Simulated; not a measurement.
Run report: CrB, single-point calculation

CrB (Cmcm, 4 atoms in the cell), computed with DFT PBE, scalar-relativistic, plane waves, PAW, no spin polarisation.

The structure derives from an entry of the Crystallography Open Database. It belongs to a series of runs on one base structure; here: states of the whole zone by energy, transport at constant relaxation time.

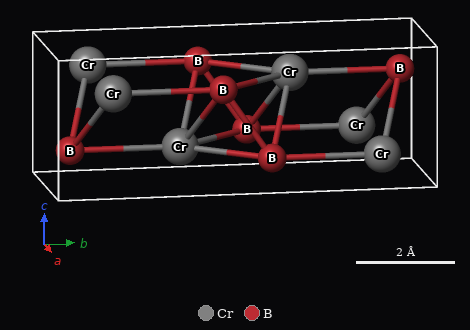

The structure as given in the input (ball-and-stick view of the cell 2 times as large as that of the calculation, set on its symmetry axes, seen slightly off an axis). An atom can appear more than once, as a periodic image. Near neighbours in the periodic cell (some may lie outside the picture): Cr has 7 B at 2.17 to 2.29 Å; B has 2 B at 1.78 Å and 7 Cr at 2.17 to 2.29 Å.

Input:
```yaml
crystal:
  lattice:
    - [1.4720400198, -3.9388104865, 0.0]
    - [1.4720400198, 3.9388104865, 0.0]
    - [0.0, 0.0, 2.9305270821]
  atoms:
    - { symbol: Cr, position: [0.8551004593, 0.1448995407, 0.75] }
    - { symbol: Cr, position: [0.1448995407, 0.8551004593, 0.25] }
    - { symbol: B, position: [0.5644285544, 0.4355714456, 0.75] }
    - { symbol: B, position: [0.4355714456, 0.5644285544, 0.25] }
basis:
  ecutwfc: 420
  ecutrho_ratio: 4
kpoints:
  mp_grid: { grid: [12, 12, 12] }
hamiltonian:
  xc: pbe
scf:
  occupations: { method: gaussian, width: 0.05 }
output:
  forces: true
  stress: true
  eigenvalues: true
  states_by_energy: { minimum_broadening: 0.05 }
```

Run on 4 threads of Arm Neoverse V2, 24 GiB of memory available, shared host.

Launched with:
```bash
dft run input.yaml --threads 4 --pin off --max-ram 9216MiB --backend cpu --events-out ev --progress --plain --runs-dir out
```

What the program printed:
```
Engine: dft, aarch64-unknown-linux-gnu
Pseudopotentials: kind: paw
Pseudopotential: Cr, paw, valence charge 14, recommended cutoff 420 eV (normal), Cr.paw
Pseudopotential: B, paw, valence charge 3, recommended cutoff 420 eV (normal), B.paw
Functional definition: PBE
  parameter kappa = 0.804
  parameter beta = 0.06672455060314922
  exchange = pbe_x(kappa = kappa, mu = beta*pi^2/3)
  correlation = pbe_c(beta = beta)
Crystal: 4 atoms, lattice volume = 33.983 Å³
Basis set: ecut = 420 eV, 641 PW (Γ), exchange–correlation on 60×60×40 points (8 copies of the dense FFT grid, shifted against one another)
Bands: 21, of which v1, the nominal top of the filled ones, is band 17 counted from 1 (16 counted from 0)
Symmetry: 8 space group operations
Space group: Cmcm (ITA 63), of the structure as read, at distance tolerance 3.2e-5 Å
k-points: 301 of 1728
Non-local potential: Cr, projectors of the file, l = 0: 3, l = 1: 2, l = 2: 3, l = 3: 1
Non-local potential: B, projectors of the file, l = 0: 2, l = 1: 2, l = 2: 1
PAW form: soft (Blöchl's): semilocal exchange-correlation on the pseudo side does not see the compensation charge
PAW one-centre angular grid: Cr, 590 points (default); XC on 64 Gauss nodes
PAW one-centre angular grid: B, 110 points (default); XC on 64 Gauss nodes
Initial density: superposition of atomic densities (neutral atoms: chi_scale 0, normalization atom), corrected by the library's trained network
Initial wavefunctions: pseudopotential atomic-orbital guess
Functional: x = pbe(κ = 0.804, μ = 0.2195149727645171), c = pbe(β = 0.06672455060314922)
SCF iter   1: F=—  HF=-7069.425077 eV  |F-HF|=—  |Δ(HF+E_count)|=         —  Δρ=5.29e-3  dr2=4.30e-3  ethr=1.77e-3  ⟨swp⟩=4.3  Hψ=23827  notcnv=0
preconditioner: auto → Kerker (q_TF=auto, 2.729 Å⁻¹)  [metal: Δε(μ)=0.004 eV  Ē_g=5.433 eV  σ=0.050 eV  W_gap=0.04  n_scr=12 (ndim 8)  ℏωp=27.0 eV  f_vac=0.000  D(μ)=3.32/eV (n_scr^D=38)]
SCF iter   2: F=—  HF=-7069.424025 eV  |F-HF|=—  |Δ(HF+E_count)|=   1.05e-3  Δρ=2.22e-3  dr2=9.44e-4  ethr=1.26e-5  ⟨swp⟩=2.1  Hψ=10909  notcnv=0
SCF iter   3: F=—  HF=-7069.424033 eV  |F-HF|=—  |Δ(HF+E_count)|=   7.67e-6  Δρ=5.88e-4  dr2=1.10e-4  ethr=2.78e-6  ⟨swp⟩=2.6  Hψ=10073  notcnv=0
SCF iter   4: F=—  HF=-7069.424030 eV  |F-HF|=—  |Δ(HF+E_count)|=   2.49e-6  Δρ=1.02e-4  dr2=3.07e-6  ethr=3.25e-7  ⟨swp⟩=2.0  Hψ=8820  notcnv=0
SCF iter   5: F=—  HF=-7069.424084 eV  |F-HF|=—  |Δ(HF+E_count)|=   5.38e-5  Δρ=6.04e-5  dr2=1.11e-6  ethr=9.02e-9  ⟨swp⟩=2.0  Hψ=10154  notcnv=0
SCF iter   6: F=-7069.424084 eV  HF=-7069.424084 eV  |F-HF|=1.06e-8  |Δ(HF+E_count)|=   2.93e-7  Δρ=9.35e-6  dr2=2.61e-8  ethr=2.94e-10  ⟨swp⟩=3.1  Hψ=23443  notcnv=0
SCF 1 converged in 6 iterations: F = -7069.424084 eV  dr2 = 2.61e-8
  greatest PAW one-centre occupation: 1.000 electrons in one spin orbital (limit 2), on the Cr atom at site 1 (counted from 0), in its partial waves of l = 0
NSCF: frozen V_eff on 8 k-points
SCF converged after 6 iterations
Free energy (F): -7069.424084 eV
Harris-Foulkes:  -7069.424084 eV  (|F-HF|=1.06e-8)
Internal energy: -7069.420034 eV  (E = F + TS)
E sigma→0 (E₀):  -7069.422059 eV
Entropy (-TS):   -0.004050 eV (-1.013 meV/atom)
Fermi energy:    17.874505 eV
--- Per-component energies (eV) ---
  E_band       = -279.313289
  E_kinetic    = 788.287898
  E_local      = -2660.653244  (includes V_loc(G=0)·N_el)
  E_nonlocal   = 178.171229
  E_hartree    = 1167.408611
  E_xc         = -347.054059
  E_vxc        = -437.320064  (∫ρ·V_xc dr)
  E_paw        = -2546.266545  (= ΣΔE_a)
  E_vpaw       = -482.620451  (= ΣTr[D̂ρ^β])
  E_aug_tail   = 0.000740  (compensation charges beyond the density's cutoff)
  E_ewald      = -3649.314665
  E_smearing   = -0.004050  (= −TS)
  E_closure    = -0.000000  (closes the sum)
  Σ components = -7069.424084   (vs F -7069.424084, Δ=0.00e0)
--- Forces (eV/Å), atoms counted from 1 ---
  atom   1  Cr     0.00000000    -0.00291131     0.00000000
  atom   2  Cr     0.00000000     0.00291131     0.00000000
  atom   3  B      0.00000000     0.00044958     0.00000000
  atom   4  B      0.00000000    -0.00044958     0.00000000
  max |Σ_I F_I| component: 8.67e-19 eV/Å
--- Stress (GPa, compression-positive) ---
       -5.047516       0.000000       0.000000
        0.000000      -4.997637       0.000000
        0.000000       0.000000      -5.063531
  P = ⅓ Tr σ = -5.0362 GPa (-50.362 kbar)
--- Band table (eV; the first three rows and the last of 301) ---
  k-point 0: bands = ["-54.1435", "-54.0359", "-25.6586", "-25.4928", "-25.4874", "-25.3736", "-25.2835", "-25.2600", "4.6316", "10.7789", "13.9169", "14.3007", "14.5774", "14.6402", "16.1031", "17.1043", "17.6026", "17.7278", "18.2211", "18.4992", "18.9871"]
  k-point 1: bands = ["-54.1409", "-54.0369", "-25.6515", "-25.4991", "-25.4845", "-25.3746", "-25.2958", "-25.2652", "4.7362", "10.8666", "13.6762", "13.9805", "14.5264", "15.0149", "16.0188", "16.9032", "17.6935", "17.7433", "18.2445", "18.4928", "19.0432"]
  k-point 2: bands = ["-54.1334", "-54.0402", "-25.6310", "-25.5155", "-25.4762", "-25.3776", "-25.3298", "-25.2807", "5.0456", "11.1003", "12.7220", "14.1574", "14.4067", "15.3019", "15.7750", "16.4074", "17.8326", "17.9281", "18.3156", "18.4890", "19.1930"]
  k-point 300: bands = ["-54.0779", "-54.0779", "-25.6861", "-25.6861", "-25.4166", "-25.4166", "-25.2834", "-25.2834", "8.3868", "8.3868", "12.7114", "12.7114", "15.3695", "15.3695", "15.8998", "15.8998", "17.2274", "17.2274", "18.2436", "18.2436", "19.2035"]
```

Key numbers:

```json
{"quantity": "outcome", "value": "converged"}
{"quantity": "space group (tolerance 0.01 Å)", "value": "Cmcm (63)"}
{"quantity": "electrons treated", "value": "34"}
{"quantity": "free energy", "value": "−7069.4241 eV"}
{"quantity": "Fermi energy", "value": "17.875 eV"}
{"quantity": "gap on the k-point mesh", "value": "none (metallic)"}
{"quantity": "pressure", "value": "−5.04 GPa"}
{"quantity": "largest force (length of the vector)", "value": "0.003 eV/Å"}
{"quantity": "wall time", "value": "91 s (CPU time 5.7 min)"}
{"quantity": "peak memory", "value": "0.99 GiB"}
```

The run has no spin polarisation, so a magnetic state may lie lower. The cell is under a tension of 5.0 GPa at this level, so it is not at its equilibrium volume.
